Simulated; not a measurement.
# ScAl3 (Pm-3m): phonons up a ladder of methods

Which level is worth its cost for the vibrations of ScAl3 (Pm-3m)?

Calculated with an electronic-structure code; DFT PBEsol, scalar-relativistic, plane waves, PAW, in the first sound run; inputs show where later runs differ.

## Step 1: The structure

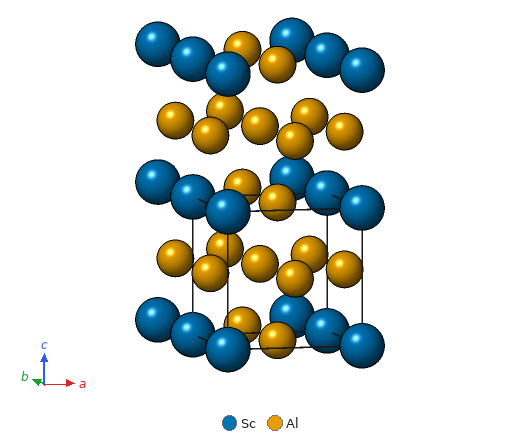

The starting structure, seen slightly off an axis (scandium blue, aluminium orange). 1×2×2 cells are drawn. Some periodic images of atoms are drawn too.

## Step 2: Relaxation

Harmonic phonons are second derivatives at a point where the forces vanish, and they are wanted at zero stress, so atoms and cell are relaxed first.

File input.yaml:

```yaml
crystal:
  lattice:
    - [4.08780657, 0.0, 0.0]
    - [0.0, 4.08780657, 0.0]
    - [0.0, 0.0, 4.08780657]
  atoms:
    - { symbol: Sc, position: [0.0, 0.0, 0.0] }
    - { symbol: Al, position: [0.5, 0.0, 0.5] }
    - { symbol: Al, position: [0.0, 0.5, 0.5] }
    - { symbol: Al, position: [0.5, 0.5, 0.0] }
kpoints:
  mp_grid: { grid: [10, 10, 10] }
hamiltonian:
  xc: pbesol
scf:
  occupations: { method: gaussian, width: 0.1 }
output:
  forces: true
  stress: true
  eigenvalues: true
relax:
  adjacent_minimum: "off"
  f_tol: 0.005
  max_steps: 80
  cell: { stress_tol: 0.05 }
```

The run is started by

```sh
$ dft run input.yaml --threads 4 --pin off --max-ram 16384MiB --backend cpu --events-out ev --progress --plain --runs-dir out
```

Numbers of over 12 decimals in the logs are rounded to 6 here.

The program printed:

```text
Engine: dft, aarch64-unknown-linux-gnu
Pseudopotentials: kind: paw
Pseudopotential: Sc, paw, valence charge 11, recommended cutoff 420 eV (normal), Sc.paw
Pseudopotential: Al, paw, valence charge 3, recommended cutoff 420 eV (normal), Al.paw
Functional definition: PBEsol
  exchange = pbesol_x
  correlation = pbesol_c
Crystal: 4 atoms, lattice volume = 68.308 Å³
Basis set: ecut = 420 eV, 1357 PW (Γ), exchange–correlation on 60×60×60 points (8 copies of the dense FFT grid, shifted against one another)
Bands: 14, of which v1, the nominal top of the filled ones, is band 10 counted from 1 (9 counted from 0)
Symmetry: 48 space group operations
Space group: Pm-3m (ITA 221), of the structure as read, at distance tolerance 4.1e-5 Å
k-points: 56 of 1000
Non-local potential: Sc, projectors of the file, l = 0: 3, l = 1: 2, l = 2: 3, l = 3: 1
Non-local potential: Al, projectors of the file, l = 0: 2, l = 1: 2, l = 2: 1
PAW form: soft (Blöchl's): semilocal exchange-correlation on the pseudo side does not see the compensation charge
PAW frozen core: Sc, regenerated for the run's functional, and the local potential with it (the file was generated under x = pbe(κ = 0.804, μ = 0.219515), c = pbe(β = 0.066725))
PAW frozen core: Al, regenerated for the run's functional, and the local potential with it (the file was generated under x = pbe(κ = 0.804, μ = 0.219515), c = pbe(β = 0.066725))
PAW one-centre angular grid: Sc, 590 points (default); XC on 64 Gauss nodes
PAW one-centre angular grid: Al, 110 points (default); XC on 64 Gauss nodes
Initial density: superposition of atomic densities (neutral atoms: chi_scale 0, normalization atom), corrected by the library's trained network
Initial wavefunctions: pseudopotential atomic-orbital guess
Functional: x = pbesol(κ = 0.804, μ = 0.123457), c = pbesol(β = 0.046)
SCF iter   1: F=—  HF=-3686.910652 eV  |F-HF|=—  |Δ(HF+E_count)|=         —  Δρ=3.18e-3  dr2=1.88e-2  ethr=1.77e-3  ⟨swp⟩=5.4  Hψ=4572  notcnv=0
preconditioner: auto → Kerker (q_TF=auto, 2.223 Å⁻¹)  [metal: Δε(μ)=0.054 eV  Ē_g=5.559 eV  σ=0.100 eV  W_gap=0.28  n_scr=18 (ndim 8)  ℏωp=15.6 eV  f_vac=0.000  D(μ)=1.11/eV (n_scr^D=6)]
SCF iter   2: F=—  HF=-3686.906984 eV  |F-HF|=—  |Δ(HF+E_count)|=   3.67e-3  Δρ=1.96e-3  dr2=5.75e-3  ethr=9.38e-5  ⟨swp⟩=1.0  Hψ=1232  notcnv=0
SCF iter   3: F=—  HF=-3686.905276 eV  |F-HF|=—  |Δ(HF+E_count)|=   1.71e-3  Δρ=4.47e-4  dr2=3.09e-4  ethr=2.88e-5  ⟨swp⟩=2.6  Hψ=1295  notcnv=0
SCF iter   4: F=—  HF=-3686.905202 eV  |F-HF|=—  |Δ(HF+E_count)|=   7.48e-5  Δρ=1.13e-4  dr2=1.02e-5  ethr=1.55e-6  ⟨swp⟩=2.1  Hψ=1072  notcnv=0
SCF iter   5: F=—  HF=-3686.905279 eV  |F-HF|=—  |Δ(HF+E_count)|=   7.70e-5  Δρ=2.45e-5  dr2=2.62e-7  ethr=5.09e-8  ⟨swp⟩=2.2  Hψ=1102  notcnv=0
SCF iter   6: F=-3686.905279 eV  HF=-3686.905279 eV  |F-HF|=1.46e-9  |Δ(HF+E_count)|=   3.90e-9  Δρ=2.91e-6  dr2=4.76e-9  ethr=5.00e-10  ⟨swp⟩=4.9  Hψ=3138  notcnv=0
SCF 1 converged in 6 iterations: F = -3686.905279 eV  dr2 = 4.76e-9
  greatest PAW one-centre occupation: 0.998 electrons in one spin orbital (limit 2), on the Sc atom at site 0 (counted from 0), in its partial waves of l = 0
relax step   1: F+E_penalty+E_count = -3686.90527856 eV  Δ(F+E_penalty+E_count) = +0.000e0 eV  max|allowed force component| = 2.116e-30 eV/Å  Δτ_max = 0.0000 Å  P = -1.106 GPa  Ω = 68.308 Å³  (6 SCF iters, dr2 threshold 1.00e-7 eV, accepted)
Crystal: 4 atoms, lattice volume = 66.875 Å³
Initial density: handed on by an earlier stage of this run
Initial wavefunctions: those handed on with the density
iter 1 solved again at ethr=6.37e-6 eV; its pass at ethr=3.10e-3 eV (dr2=1.27e-3 eV) is discarded
SCF iter   1: F=—  HF=-3686.907480 eV  |F-HF|=—  |Δ(HF+E_count)|=         —  Δρ=8.80e-4  dr2=1.41e-3  ethr=6.37e-6  ⟨swp⟩=2.0  Hψ=5249  notcnv=0
preconditioner: auto → Kerker (q_TF=auto, 2.231 Å⁻¹)  [metal: Δε(μ)=0.042 eV  Ē_g=5.646 eV  σ=0.100 eV  W_gap=0.23  n_scr=18 (ndim 8)  ℏωp=15.7 eV  f_vac=0.000  D(μ)=1.06/eV (n_scr^D=6)]
SCF iter   2: F=—  HF=-3686.907153 eV  |F-HF|=—  |Δ(HF+E_count)|=   3.27e-4  Δρ=4.22e-4  dr2=2.71e-4  ethr=6.37e-6  ⟨swp⟩=2.1  Hψ=938  notcnv=0
SCF iter   3: F=—  HF=-3686.907114 eV  |F-HF|=—  |Δ(HF+E_count)|=   3.93e-5  Δρ=1.59e-4  dr2=3.61e-5  ethr=1.36e-6  ⟨swp⟩=2.1  Hψ=1076  notcnv=0
SCF iter   4: F=—  HF=-3686.907101 eV  |F-HF|=—  |Δ(HF+E_count)|=   1.31e-5  Δρ=3.49e-5  dr2=8.85e-7  ethr=1.80e-7  ⟨swp⟩=2.0  Hψ=1089  notcnv=0
SCF iter   5: F=-3686.907100 eV  HF=-3686.907100 eV  |F-HF|=2.14e-9  |Δ(HF+E_count)|=   3.58e-7  Δρ=4.28e-6  dr2=8.72e-9  ethr=2.00e-9  ⟨swp⟩=5.0  Hψ=3298  notcnv=0
SCF 2 converged in 5 iterations: F = -3686.907100 eV  dr2 = 8.72e-9
relax step   2: F+E_penalty+E_count = -3686.90710024 eV  Δ(F+E_penalty+E_count) = -1.822e-3 eV  max|allowed force component| = 2.362e-31 eV/Å  Δτ_max = 0.0000 Å  P = +0.834 GPa  Ω = 66.875 Å³  energy of the carried Pulay correction = +4.474e-4 eV  (5 SCF iters, dr2 threshold 4.00e-7 eV, accepted)
Crystal: 4 atoms, lattice volume = 67.484 Å³
iter 1 solved again at ethr=1.24e-6 eV; its pass at ethr=3.10e-3 eV (dr2=2.49e-4 eV) is discarded
SCF iter   1: F=—  HF=-3686.908459 eV  |F-HF|=—  |Δ(HF+E_count)|=         —  Δρ=3.77e-4  dr2=2.62e-4  ethr=1.24e-6  ⟨swp⟩=2.0  Hψ=5379  notcnv=0
preconditioner: auto → Kerker (q_TF=auto, 2.228 Å⁻¹)  [metal: Δε(μ)=0.036 eV  Ē_g=5.627 eV  σ=0.100 eV  W_gap=0.20  n_scr=18 (ndim 8)  ℏωp=15.7 eV  f_vac=0.000  D(μ)=1.12/eV (n_scr^D=6)]
SCF iter   2: F=—  HF=-3686.908474 eV  |F-HF|=—  |Δ(HF+E_count)|=   1.51e-5  Δρ=1.80e-4  dr2=4.88e-5  ethr=1.24e-6  ⟨swp⟩=2.1  Hψ=936  notcnv=0
SCF iter   3: F=—  HF=-3686.908453 eV  |F-HF|=—  |Δ(HF+E_count)|=   2.09e-5  Δρ=7.21e-5  dr2=7.94e-6  ethr=2.44e-7  ⟨swp⟩=2.2  Hψ=1089  notcnv=0
SCF iter   4: F=-3686.908450 eV  HF=-3686.908450 eV  |F-HF|=1.45e-7  |Δ(HF+E_count)|=   2.76e-6  Δρ=1.73e-5  dr2=2.30e-7  ethr=2.00e-9  ⟨swp⟩=2.8  Hψ=2800  notcnv=0
SCF 3 converged in 4 iterations: F = -3686.908450 eV  dr2 = 2.30e-7
relax step   3: F+E_penalty+E_count = -3686.90844989 eV  Δ(F+E_penalty+E_count) = -1.350e-3 eV  max|allowed force component| = 2.876e-31 eV/Å  Δτ_max = 0.0000 Å  P = -0.016 GPa  Ω = 67.484 Å³  energy of the carried Pulay correction = +2.563e-4 eV  (4 SCF iters, dr2 threshold 4.00e-7 eV, accepted)
Initial wavefunctions: pseudopotential atomic-orbital guess (no wavefunctions were taken with the density)
iter 1 solved again at ethr=2.18e-8 eV; its pass at ethr=3.10e-3 eV (dr2=4.35e-6 eV) is discarded
SCF iter   1: F=—  HF=-3686.908123 eV  |F-HF|=—  |Δ(HF+E_count)|=         —  Δρ=2.07e-5  dr2=2.49e-7  ethr=2.18e-8  ⟨swp⟩=2.8  Hψ=6562  notcnv=0
preconditioner: auto → Kerker (q_TF=auto, 2.228 Å⁻¹)  [metal: Δε(μ)=0.037 eV  Ē_g=5.622 eV  σ=0.100 eV  W_gap=0.20  n_scr=18 (ndim 8)  ℏωp=15.7 eV  f_vac=0.000  D(μ)=1.12/eV (n_scr^D=6)]
SCF iter   2: F=—  HF=-3686.908199 eV  |F-HF|=—  |Δ(HF+E_count)|=   7.67e-5  Δρ=1.08e-5  dr2=6.05e-8  ethr=1.24e-9  ⟨swp⟩=2.3  Hψ=1163  notcnv=0
SCF iter   3: F=—  HF=-3686.908199 eV  |F-HF|=—  |Δ(HF+E_count)|=   1.04e-8  Δρ=4.16e-6  dr2=1.18e-8  ethr=3.03e-10  ⟨swp⟩=1.0  Hψ=784  notcnv=0
SCF iter   4: F=—  HF=-3686.908199 eV  |F-HF|=—  |Δ(HF+E_count)|=   3.75e-9  Δρ=5.53e-7  dr2=1.02e-10  ethr=5.88e-11  ⟨swp⟩=2.6  Hψ=1203  notcnv=0
SCF iter   5: F=-3686.908199 eV  HF=-3686.908199 eV  |F-HF|=9.09e-13  |Δ(HF+E_count)|=  1.14e-11  Δρ=4.82e-8  dr2=6.48e-13  ethr=1.00e-12  ⟨swp⟩=4.0  Hψ=2414  notcnv=0
SCF 4 converged in 5 iterations: F = -3686.908199 eV  dr2 = 6.48e-13
relax step   4: F+E_penalty+E_count = -3686.90819919 eV  Δ(F+E_penalty+E_count) = +2.507e-4 eV  max|allowed force component| = 3.451e-31 eV/Å  Δτ_max = 0.0000 Å  P = -0.022 GPa  Ω = 67.484 Å³  stress off target by 2.15e-2 GPa  SCF on the basis re-selected at this cell (its energy is not comparable with the rows above)  (5 SCF iters)
basis re-selected at this cell: Δ(F+E_penalty+E_count) = +2.507e-4 eV, ΔP = -0.005 GPa vs the last step (what re-selecting the basis moved, of the pressure what is left beyond the Pulay correction that the steps carried, after the strain that the cell walked since its last selection, with what the two solves' SCF thresholds leave and, on support functions, any second-order correction that the steps lacked; it is no m [...]
SCF converged after 5 iterations
Free energy (F): -3686.908199 eV
Harris-Foulkes:  -3686.908199 eV  (|F-HF|=9.09e-13)
Internal energy: -3686.902623 eV  (E = F + TS)
E sigma→0 (E₀):  -3686.905411 eV
Entropy (-TS):   -0.005577 eV (-1.394 meV/atom)
Fermi energy:    9.316938 eV
--- Per-component energies (eV) ---
  E_band       = -122.594883
  E_kinetic    = 333.959854
  E_local      = -1002.811835  (includes V_loc(G=0)·N_el)
  E_nonlocal   = 116.246516
  E_hartree    = 388.420448
  E_xc         = -223.413695
  E_vxc        = -218.524624  (∫ρ·V_xc dr)
  E_paw        = -2297.291496  (= ΣΔE_a)
  E_vpaw       = -128.305685  (= ΣTr[D̂ρ^β])
  E_aug_tail   = 0.000001  (compensation charges beyond the density's cutoff)
  E_ewald      = -1002.198858
  E_core_change = 0.186442  (= ΣΔE_core)
  E_smearing   = -0.005577  (= −TS)
  E_closure    = -0.000000  (closes the sum)
  Σ components = -3686.908199   (vs F -3686.908199, Δ=0.00e0)
--- Forces (eV/Å), atoms counted from 1 ---
  atom   1  Sc     0.00000000     0.00000000    -0.00000000
  atom   2  Al     0.00000000     0.00000000    -0.00000000
  atom   3  Al    -0.00000000     0.00000000     0.00000000
  atom   4  Al    -0.00000000     0.00000000     0.00000000
  max |Σ_I F_I| component: 5.26e-31 eV/Å
--- Stress (GPa, compression-positive) ---
       -0.021506      -0.000000      -0.000000
       -0.000000      -0.021506      -0.000000
       -0.000000      -0.000000      -0.021506
  P = ⅓ Tr σ = -0.0215 GPa (-0.215 kbar)
--- Band table (eV; the first three rows and the last of 56) ---
  k-point 0: bands = [... 6 lower, 6.6660, 7.4959, 7.4959, 7.4959, 10.5238, 10.6105, 10.6105, 10.6105]
  k-point 1: bands = [... 6 lower, 6.7383, 7.5060, 7.5060, 8.0106, 10.5565, 10.5565, 10.6401, 10.9164]
  k-point 2: bands = [... 6 lower, 6.9483, 7.5302, 7.5302, 8.6373, 10.4441, 10.4441, 10.7207, 11.7285]
  k-point 55: bands = [... 6 lower, 4.4960, 4.7893, 6.3474, 6.3474, 6.3474, 10.2510, 11.9423, 11.9423]
--- Relaxed structure (3 steps of the walk, 3 accepted, 1 SCFs on fresh bases) ---
  F+E_penalty+E_count = -3686.90819919 eV   max|allowed force component| = 3.451e-31 eV/Å   (the final SCF, on the basis selected at the relaxed cell)
  cell:  # Å, volume = 67.4837 Å³
    - [4.071299, 0, 0]
    - [0, 4.071299, 0]
    - [0, 0, 4.071299]
  atoms:
    - { symbol: Sc, position: [0, 0, 0] }
    - { symbol: Al, position: [0.5, 0, 0.5] }
    - { symbol: Al, position: [0, 0.5, 0.5] }
    - { symbol: Al, position: [0.5, 0.5, 0] }
```

It took 3.3 s on 4 threads of Arm Neoverse V2, shared host; peak memory 0.39 GiB.

Relaxation path:

```tsv
step	energy less that of the first step (eV)	largest force component (eV/Å)	pressure (GPa)	volume (Å³)
1	0.0000	0.0000	-1.11	68.31
2	-0.0018	0.0000	0.83	66.88
3	-0.0032	0.0000	-0.02	67.48
4*	-0.0029	0.0000	-0.02	67.48
```

Relaxation steps marked * repeat the geometry before them on a plane-wave basis chosen anew for their cell, so energy and pressure can jump there.

The run keeps the 48 symmetry operations that it works with, so distortions that break them were not tested.

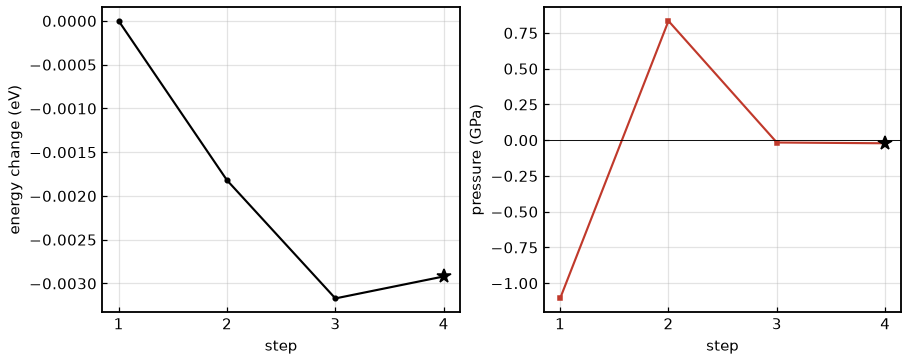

Energy and pressure along the relaxation. Stars mark steps on a basis chosen anew.

```tsv
conventional cell, symmetrised	before	after	change
a (Å)	4.088	4.071	-0.4 %
b (Å)	4.088	4.071	-0.4 %
c (Å)	4.088	4.071	-0.4 %
volume (Å³/atom)	17.08	16.87	-1.2 %
```

The relaxed structure:

```xyz
4
Lattice="4.0713 0.0000 0.0000 0.0000 4.0713 0.0000 0.0000 0.0000 4.0713" Properties=species:S:1:pos:R:3 pbc="T T T"
Sc    0.0000    0.0000    0.0000
Al    2.0356    0.0000    2.0356
Al    0.0000    2.0356    2.0356
Al    2.0356    2.0356    0.0000
```

Numbers from this step:

```yaml
pressure: -0.02151 GPa
volume_per_atom: 16.87 Å³
gap_on_the_k_mesh: 0 eV
```

In this step the volume went from 17.08 to 16.87 Å³/atom.

## Step 3: Tight relaxation

Phonons need a cell at rest on their own settings, so the relaxation is repeated with tight tolerances on forces and stress on the k mesh and occupations of the first response run.

File input.yaml:

```yaml
crystal:
  lattice:
    - [4.0712985958, 0.0, 0.0]
    - [0.0, 4.0712985958, 0.0]
    - [0.0, 0.0, 4.0712985958]
  atoms:
    - { symbol: Sc, position: [0.0, 0.0, 0.0] }
    - { symbol: Al, position: [0.5, 0.0, 0.5] }
    - { symbol: Al, position: [0.0, 0.5, 0.5] }
    - { symbol: Al, position: [0.5, 0.5, 0.0] }
kpoints:
  mp_grid: { grid: [12, 12, 12] }
hamiltonian:
  xc: pbesol
scf:
  occupations: { method: methfessel_paxton, width: 0.2 }
output:
  forces: true
  stress: true
  eigenvalues: true
relax:
  adjacent_minimum: "off"
  f_tol: 0.001
  max_steps: 60
  cell: { stress_tol: 0.01 }
```

The program printed:

```text
[...]
Crystal: 4 atoms, lattice volume = 67.484 Å³
Basis set: ecut = 420 eV, 1357 PW (Γ), exchange–correlation on 60×60×60 points (8 copies of the dense FFT grid, shifted against one another)
Bands: 14, of which v1, the nominal top of the filled ones, is band 10 counted from 1 (9 counted from 0)
Symmetry: 48 space group operations
[...]
k-points: 84 of 1728
[...]
k-point 83: bands = [... 6 lower, 4.4942, 4.7885, 6.3449, 6.3449, 6.3449, 10.2479, 11.9392, 11.9392]
--- Relaxed structure (2 steps of the walk, 2 accepted, 1 SCFs on fresh bases) ---
[...]
cell:  # Å, volume = 67.4988 Å³
    - [4.071601, 0, 0]
    - [0, 4.071601, 0.0]
    - [0, 0.0, 4.071601]
  atoms:
    - { symbol: Sc, position: [0, 0, 0] }
    - { symbol: Al, position: [0.5, 0, 0.5] }
    - { symbol: Al, position: [0, 0.5, 0.5] }
    - { symbol: Al, position: [0.5, 0.5, 0] }
[key lines of the parts left out:]
SCF converged after 5 iterations
Free energy (F): -3686.906490 eV
Fermi energy:    9.316841 eV
P = ⅓ Tr σ = -0.0080 GPa (-0.080 kbar)
```

Run time: 3.7 s. Hardware: 4 threads; peak memory 0.4 GiB.

Little changed from the start: no atom moved by 0.005 Å and no cell edge by 0.1 %.

Numbers from this step:

* pressure: -0.008018 GPa

The forces vanish by symmetry and the pressure is -0.008 GPa, within the tolerances set. The cell now holds 16.87 Å³/atom.

## Step 4: Phonons at this level, cutoff 420 eV, level PBEsol, PAW

Phonons at the base level, against which the other rungs are read.

input.yaml, the sections that differ from step 3:

```yaml
crystal:
  lattice:
    - [4.0716013589, 0.0, 0.0]
    - [0.0, 4.0716013589, 0.0]
    - [0.0, 0.0, 4.0716013589]
  atoms:
    - { symbol: Sc, position: [0.0, 0.0, 0.0] }
    - { symbol: Al, position: [0.5, 0.0, 0.5] }
    - { symbol: Al, position: [0.0, 0.5, 0.5] }
    - { symbol: Al, position: [0.5, 0.5, 0.0] }
output:
  eigenvalues: true
phonons:
  method: dfpt
# kpoints, hamiltonian, scf: as in step 3
# relax: removed
```

The program printed:

```text
zone centre: on kpoints.mp_grid the ground state, and the responses unless they are solved on pairs of k-points, stand on 343 of the mesh's 1728 k-points, reduced under 8 symmetry operations, with k and −k counted as one. Each operation leaves every solved displacement unchanged or reverses it
[...]
Crystal: 4 atoms, lattice volume = 67.499 Å³
Basis set: ecut = 420 eV, 1357 PW (Γ), exchange–correlation on 60×60×60 points (8 copies of the dense FFT grid, shifted against one another)
Bands: 14, of which v1, the nominal top of the filled ones, is band 10 counted from 1 (9 counted from 0)
Symmetry: 48 space group operations
k-points: 343 of 1728 (irreducible under 8 space group operations)
[...]
SCF iter   1: F=—  HF=-3686.912023 eV  |F-HF|=—  |Δ(HF+E_count)|=         —  Δρ=3.13e-3  dr2=1.86e-2  ethr=1.77e-3  ⟨swp⟩=5.1  Hψ=27376  notcnv=0
[...]
SCF iter   8: F=-3686.906490 eV  HF=-3686.906490 eV  |F-HF|=9.09e-13  |Δ(HF+E_count)|=  1.82e-12  S|Δr|=    0.00e0  Δρ=4.96e-8  dr2=1.27e-12  ethr=1.00e-12  ⟨swp⟩=4.9  Hψ=17596  notcnv=0
SCF 1 converged in 8 iterations: F = -3686.906490 eV  dr2 = 1.27e-12
[...]
DFPT response loops at Γ: preconditioner auto → Kerker (q_TF=auto, 2.228 Å⁻¹) (partly filled bands, converged f_vac=0.000); β = 1.00, the filter's whole step (`scf.mixing.beta` (0.50) is not read by the response loops under this deck's `scf.mixing.preconditioner`; to damp them name `kerker` or `kerker_dos`, under which they read `scf.mixing.beta`, and type it under 1.00, their step now; both keys bind the ground state too); Broyden in place of MSR1
SCF converged after 8 iterations
[...]
Free energy (F): -3686.906490 eV
[...]
Internal energy: -3686.906527 eV  (E = F + TS)
E sigma→0 (E₀):  -3686.906500 eV
Entropy (-TS):   0.000036 eV (0.009 meV/atom)
Fermi energy:    9.316841 eV
[...]
--- Band table (eV; the first three rows and the last of 343) ---
  k-point 0: bands = [... 6 lower, 6.6636, 7.4939, 7.4939, 7.4939, 10.5215, 10.6077, 10.6077, 10.6077]
  k-point 1: bands = [... 6 lower, 6.7139, 7.5011, 7.5011, 7.9008, 10.5692, 10.5692, 10.6285, 10.8015]
  k-point 2: bands = [... 6 lower, 6.8616, 7.5195, 7.5195, 8.4264, 10.4797, 10.4797, 10.6867, 11.4537]
  k-point 342: bands = [... 6 lower, 4.4942, 4.7885, 6.3449, 6.3449, 6.3449, 10.2479, 11.9392, 11.9392]
--- Phonons (Γ-DFPT): 3 representative perturbations + reference, on 343 of 1728 k-points (Σ response iterations 9) ---
  k mesh reduced under 8 symmetry operations, with k and −k counted as one. Each operation leaves every solved displacement unchanged or reverses it
  ASR residual: 2.509e-5 → 0.000e0 eV/Å²; symmetrization residual: 4.447e-6 eV/Å²
  ASR residual per site (eV/Å²): 2.51e-5 2.33e-5 2.33e-5 2.33e-5
  Γ frequencies (cm⁻¹): 0.00 0.00 0.00 243.54 243.54 243.54 259.37 259.37 259.37 337.94 337.94 337.94
  non-analytic LO–TO correction: not included (Born effective charges unavailable; polar crystals: no LO–TO splitting at Γ)
```

The job ended after 26 s (4 threads; peak memory 1.3 GiB).

Numbers from this step:

| Item | Value |
| --- | --- |
| sum-rule residual before enforcement | 2.51e-5 eV/Å² |
| point group | m-3m |
| highest optical mode at the zone centre (no LO-TO term) | 337.9 cm⁻¹ |
| lowest optical zone-centre mode | 243.5 cm⁻¹ |

Patterns of degenerate modes are one choice out of their space. Modes at Γ, with each element's share of the kinetic energy:

```tsv
mode	frequency (cm⁻¹)	symmetry	Sc %	Al %
1	0.0	acoustic	36	64
2	0.0	acoustic	36	64
3	0.0	acoustic	36	64
4	243.5	T1u	25	75
5	243.5	T1u	25	75
6	243.5	T1u	25	75
7	259.4	T2u	0	100
8	259.4	T2u	0	100
9	259.4	T2u	0	100
10	337.9	T1u	39	61
11	337.9	T1u	39	61
12	337.9	T1u	39	61
```

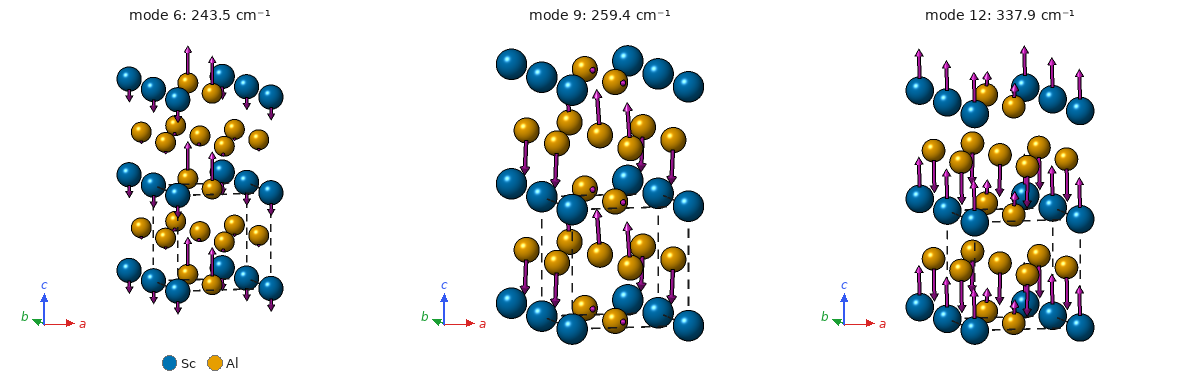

Displacement patterns of modes 6, 9 and 12 at Γ; arrows are exaggerated. 1×2×2 cells are drawn. Some periodic images of atoms are drawn too.

Acoustic zeros apart, the lowest mode solved is real, 244 cm⁻¹.

(Continued in part 2 of 3.)

[Logs are printed without paths, hosts, clocks, repeated set-up lines and the standing remarks that a program may print on its own settings, such as how far it seeks lower states.]

[Hosts, paths, dates, database ids (printed as entryN), source tags and the programs' standing remarks are cut or masked in the printed files.]
